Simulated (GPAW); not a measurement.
# Band structure of SrAlGeH

SrAlGeH, trigonal, space group P3m1 (No. 156), with a = 4.266 Å and c = 4.967 Å. These bands were computed with LDA in GPAW (a plane-wave cutoff of 600 eV). Dots are the computed points. Zero is the top of the valence band.

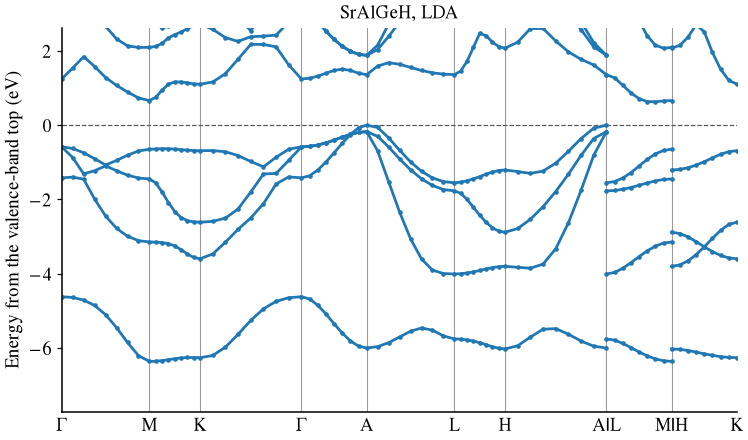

On the lines shown, the highest filled state is at A, the lowest empty one between M and L (about 25 % of the way from M). That makes an indirect gap of 0.63 eV. Vertical transitions start at 1.31 eV, at M. The top valence bands (3 of them) reach down to −4.0 eV. A gap of 0.6 eV parts them from the next set. Gaps from LDA tend to fall short of measured ones, often by a third or more. The run leaves out spin–orbit coupling, which splits some of these bands by up to a few tenths of an eV. The run says nothing on whether this crystal structure is the stable one.

Wall times in the study that this comes from, which may hold more runs than are used here (GPAW, LDA, SrAlGeH, 4 atoms, cutoff 600 eV), all on 4 MPI ranks of Arm Neoverse V1, shared host:

| run | k-mesh | wall time |
| --- | --- | --- |
| SCF | 6×6×6 | 13 s |
| bands | – | 19 s |

Each time is that of one step. Some steps read the files of earlier runs, which need not all be listed here.
